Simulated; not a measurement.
C2H7Si: geometry relaxation

The run: geometry relaxation of C2H7Si, multiplicity 2. Method and program: UKS PBE0-D4/def2-TZVP.

Figures and captions count atoms from 1; the log counts them from 0 in places.

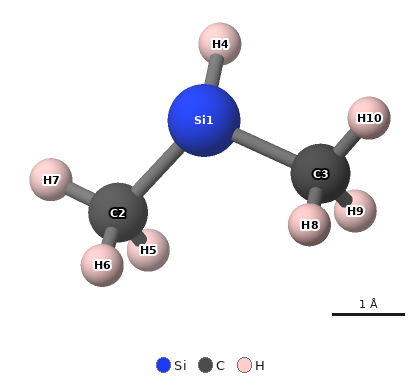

**Figure 1.** The input geometry (ball-and-stick view, seen at a tilt; atoms are numbered from 1 in the order of the input). Bond lengths as drawn: C–H 1.09 to 1.10 Å, C–Si 1.87 Å and H–Si 1.49 Å.

The input:
```yaml
crystal:
  periodic: [false, false, false]
  atoms:
    - {symbol: Si, position_ang: [-0.380558, -1.039886, -0.138082]}
    - {symbol: C, position_ang: [0.182585, -1.040534, -1.925613]}
    - {symbol: C, position_ang: [-1.994430, -0.123415, 0.110201]}
    - {symbol: H, position_ang: [-0.477318, -2.435959, 0.385469]}
    - {symbol: H, position_ang: [-0.563645, -1.523711, -2.565050]}
    - {symbol: H, position_ang: [0.327830, -0.019608, -2.285242]}
    - {symbol: H, position_ang: [1.124939, -1.579957, -2.040280]}
    - {symbol: H, position_ang: [-1.895538, 0.922267, -0.189102]}
    - {symbol: H, position_ang: [-2.791613, -0.576493, -0.488388]}
    - {symbol: H, position_ang: [-2.298507, -0.149254, 1.158235]}
basis:
  gaussian: {orbitals: def2-TZVP}
magnetization: {spin_polarized: true, initial_magnetization: 1}
hamiltonian: {xc: pbe0, dispersion: d4}
relax: {f_tol: 0.005, max_steps: 200}
```

Hardware: 4 CPU threads, shared host.

Command:
```bash
dft run in.yaml --threads 4 --pin off --events-out ev --progress --plain --max-ram 66560MiB --backend cpu
```

Output:
```
Functional definition: PBE0
  name "PBE0"
  cite "Adamo & Barone, J. Chem. Phys. 110, 6158 (1999) doi:10.1063/1.478522"
  cite "Perdew, Burke & Ernzerhof, Phys. Rev. Lett. 77, 3865 (1996) doi:10.1103/PhysRevLett.77.3865"
  parent pbe
  parameter a = 0.25
  parameter kappa = 0.804
  parameter beta = 0.06672455060314922
  exchange = (1 - a)*pbe_x(kappa = kappa, mu = beta*pi^2/3) + a*exact_x
  correlation = pbe_c(beta = beta)
936 factors; their error is unknown
mean field evaluation 1: about -10050.3634 eV, gradient 4.6e1 eV
mean field evaluation 2: about -10046.8404 eV, gradient 4.9e1 eV
mean field evaluation 4: about -10059.8881 eV, gradient 9.9e-1 eV
mean field evaluation 8: about -10059.9154 eV, gradient 2.1e-1 eV
mean field evaluation 16: about -10059.9155 eV, gradient 1.5e-5 eV
mean field -10059.91547935 eV, -369.6950750105 hartree, gradient 1.5e-5 eV, S^2 0.752287; 0 other end points of the search recorded, 0 dependent functions left out
the calculation of the forces begins
reference -10059.91551082 eV, -369.6950761670 hartree; 17, 16 occupied and 124, 125 virtual orbitals, 936 factors
relax step   1: F+E_penalty+E_count = -10060.05431900 eV  Δ(F+E_penalty+E_count) = +0.000e0 eV  max|allowed force component| = 1.500e-1 eV/Å  Δτ_max = 0.0000 Å  (29 SCF iters, accepted)
these checks for a lower state are left out or cut short: starts, cluster_reference, orbital_swaps, neighbouring_geometries, increment
936 factors; their error is unknown
mean field -10059.91664359 eV, -369.6951177955 hartree, gradient 2.3e-5 eV, S^2 0.752232; 0 other end points of the search recorded, 0 dependent functions left out
the calculation of the forces begins
reference -10059.91667497 eV, -369.6951189485 hartree; 17, 16 occupied and 124, 125 virtual orbitals, 936 factors
relax step   2: F+E_penalty+E_count = -10060.05568636 eV  Δ(F+E_penalty+E_count) = -1.367e-3 eV  max|allowed force component| = 4.013e-2 eV/Å  Δτ_max = 0.0203 Å  (31 SCF iters, accepted)
these checks for a lower state are left out or cut short: starts, cluster_reference, orbital_swaps, neighbouring_geometries, increment
936 factors; their error is unknown
mean field -10059.91695435 eV, -369.6951292159 hartree, gradient 2.5e-5 eV, S^2 0.752240; 0 other end points of the search recorded, 0 dependent functions left out
the calculation of the forces begins
reference -10059.91698574 eV, -369.6951303693 hartree; 17, 16 occupied and 124, 125 virtual orbitals, 936 factors
relax step   3: F+E_penalty+E_count = -10060.05592957 eV  Δ(F+E_penalty+E_count) = -2.432e-4 eV  max|allowed force component| = 1.222e-2 eV/Å  Δτ_max = 0.0038 Å  (26 SCF iters, accepted)
these checks for a lower state are left out or cut short: starts, cluster_reference, orbital_swaps, neighbouring_geometries, increment
936 factors; their error is unknown
mean field evaluation 32: about -10059.9169 eV, gradient 1.0e-1 eV
mean field -10059.91699650 eV, -369.6951307646 hartree, gradient 1.5e-5 eV, S^2 0.752239; 0 other end points of the search recorded, 0 dependent functions left out
the calculation of the forces begins
reference -10059.91702788 eV, -369.6951319178 hartree; 17, 16 occupied and 124, 125 virtual orbitals, 936 factors
relax step   4: F+E_penalty+E_count = -10060.05597442 eV  Δ(F+E_penalty+E_count) = -4.485e-5 eV  max|allowed force component| = 4.286e-3 eV/Å  Δτ_max = 0.0030 Å  (26 SCF iters, accepted)
```

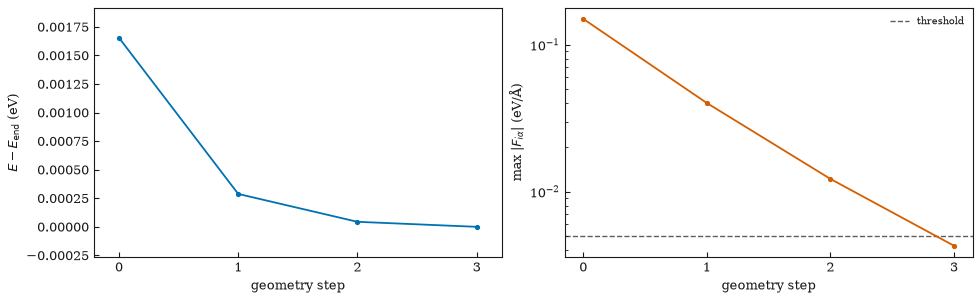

**Figure 2.** Progress of the relaxation, step by step (the first geometry is step 0 here and step 1 in the log).

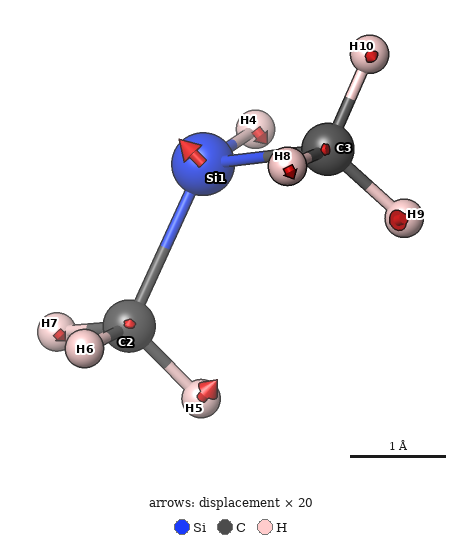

**Figure 3.** The starting structure with the displacements as red arrows, magnified 20 times (ball-and-stick view, seen at a tilt). The two geometries are laid on each other by the best rigid fit. The energy falls by 0.002 eV in 3 geometry steps. Largest force component: 0.15 eV/Å at the start, 0.0043 eV/Å at the end. The atom that moves furthest after the best rigid fit is Si1 (0.019 Å). By element the largest moves are Si 0.019 Å, H 0.016 Å, C 0.005 Å. (Atoms are counted from 1 in the order of the input.)

```
936 factors; their error is unknown
mean field -10059.91699650 eV, -369.6951307646 hartree, gradient 2.1e-5 eV, S^2 0.752239; 1 other end points of the search recorded, 0 dependent functions left out
the calculation of the forces begins
reference -10059.91702788 eV, -369.6951319178 hartree; 17, 16 occupied and 124, 125 virtual orbitals, 936 factors
Total energy: -10060.05600580 eV, -369.7002392623 hartree
Atom 0 at    -0.366095    -1.036312    -0.126311 Å, force    -0.000973    -0.000480     0.001136 eV/Å
Atom 1 at     0.181508    -1.038060    -1.921631 Å, force     0.002911     0.003377    -0.000086 eV/Å
Atom 2 at    -1.989742    -0.124410     0.109347 Å, force     0.002058     0.004286     0.002777 eV/Å
Atom 3 at    -0.484304    -2.438550     0.378203 Å, force    -0.001398     0.000754    -0.002142 eV/Å
Atom 4 at    -0.573438    -1.517097    -2.554106 Å, force    -0.001314    -0.001485     0.000863 eV/Å
Atom 5 at     0.329984    -0.019168    -2.286656 Å, force    -0.001358    -0.001047     0.000959 eV/Å
Atom 6 at     1.120055    -1.582280    -2.044612 Å, force    -0.001269     0.000079     0.000277 eV/Å
Atom 7 at    -1.899859     0.920720    -0.195729 Å, force     0.000664    -0.002175    -0.000974 eV/Å
Atom 8 at    -2.781172    -0.584975    -0.491411 Å, force    -0.000051    -0.003056    -0.001016 eV/Å
Atom 9 at    -2.303191    -0.146419     1.155053 Å, force     0.000731    -0.000252    -0.001794 eV/Å
Dipole moment:    -0.099289     0.078231    -0.141435 e Å
```

Trajectory as extended XYZ (Å, eV, eV/Å), 4 frames, from step=1 to step=4:
```
10
Properties=species:S:1:pos:R:3:forces:R:3 step=1 energy=-10060.05432
Si   -0.3806   -1.0399   -0.1381    0.1500   0.0001   0.1092
C     0.1826   -1.0405   -1.9256   -0.0366  -0.0189  -0.0272
C    -1.9944   -0.1234    0.1102   -0.0355  -0.0056  -0.0280
H    -0.4773   -2.4360    0.3855   -0.0327  -0.0105  -0.0257
H    -0.5636   -1.5237   -2.5650    0.0009   0.0059  -0.0194
H     0.3278   -0.0196   -2.2852    0.0028   0.0020  -0.0173
H     1.1249   -1.5800   -2.0403   -0.0017   0.0069   0.0086
H    -1.8955    0.9223   -0.1891   -0.0168   0.0051  -0.0085
H    -2.7916   -0.5765   -0.4884   -0.0213   0.0171   0.0052
H    -2.2985   -0.1493    1.1582   -0.0092  -0.0023   0.0031
10
Properties=species:S:1:pos:R:3:forces:R:3 step=2 energy=-10060.05569
Si   -0.3654   -1.0331   -0.1264   -0.0088  -0.0401  -0.0094
C     0.1790   -1.0388   -1.9212    0.0236   0.0062  -0.0149
C    -1.9894   -0.1259    0.1073   -0.0127   0.0303   0.0213
H    -0.4825   -2.4346    0.3795    0.0053  -0.0055   0.0074
H    -0.5734   -1.5183   -2.5565   -0.0059   0.0007   0.0159
H     0.3280   -0.0198   -2.2852    0.0039   0.0019  -0.0111
H     1.1180   -1.5828   -2.0413    0.0059   0.0023  -0.0090
H    -1.8967    0.9203   -0.1927   -0.0103   0.0070  -0.0018
H    -2.7827   -0.5816   -0.4947    0.0110  -0.0093  -0.0028
H    -2.3011   -0.1520    1.1532   -0.0121   0.0065   0.0045
10
Properties=species:S:1:pos:R:3:forces:R:3 step=3 energy=-10060.05593
Si   -0.3666   -1.0354   -0.1271    0.0008  -0.0108   0.0011
C     0.1809   -1.0387   -1.9220    0.0077   0.0040  -0.0048
C    -1.9902   -0.1248    0.1088   -0.0018   0.0122   0.0079
H    -0.4827   -2.4369    0.3796   -0.0012  -0.0008  -0.0014
H    -0.5726   -1.5180   -2.5560   -0.0035  -0.0011   0.0053
H     0.3296   -0.0197   -2.2866    0.0000  -0.0001  -0.0025
H     1.1198   -1.5826   -2.0434    0.0009   0.0007  -0.0017
H    -1.8989    0.9210   -0.1934   -0.0024   0.0005  -0.0019
H    -2.7827   -0.5826   -0.4925    0.0026  -0.0059  -0.0024
H    -2.3028   -0.1489    1.1547   -0.0030   0.0012   0.0003
10
Properties=species:S:1:pos:R:3:forces:R:3 step=4 energy=-10060.05597
Si   -0.3661   -1.0363   -0.1263   -0.0010  -0.0005   0.0011
C     0.1815   -1.0381   -1.9216    0.0029   0.0034  -0.0001
C    -1.9897   -0.1244    0.1093    0.0021   0.0043   0.0028
H    -0.4843   -2.4386    0.3782   -0.0014   0.0008  -0.0021
H    -0.5734   -1.5171   -2.5541   -0.0013  -0.0015   0.0009
H     0.3300   -0.0192   -2.2867   -0.0014  -0.0010   0.0010
H     1.1201   -1.5823   -2.0446   -0.0013   0.0001   0.0003
H    -1.8999    0.9207   -0.1957    0.0007  -0.0022  -0.0010
H    -2.7812   -0.5850   -0.4914   -0.0001  -0.0031  -0.0010
H    -2.3032   -0.1464    1.1551    0.0007  -0.0003  -0.0018
```

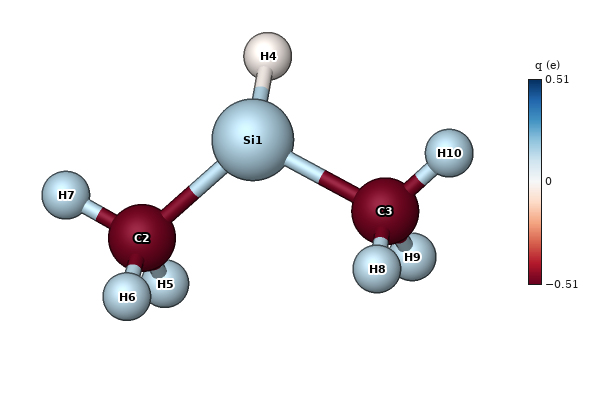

**Figure 4.** Mulliken charges, as the colour of each atom (ball-and-stick view, seen at a tilt; atoms are numbered from 1 in the order of the input; Mulliken charges depend strongly on the basis). By element: Si +0.15, C −0.48 and H −0.02 to +0.14 e.

Key numbers:

```tsv
quantity	value
outcome	converged
total energy	−10060.0560 eV
mean-field energy	−10059.9170 eV
dispersion energy	−0.1390 eV
⟨S²⟩	0.752
SCF solution under orbital rotations	stable
largest force (length of the vector) at the end	0.006 eV/Å
dipole moment	0.91 D
wall time	8 s (CPU time 28 s)
peak memory	0.89 GiB
```

Hardware: 4 threads of AMD EPYC 7R13. The machine was shared with other jobs. The program was a development build.
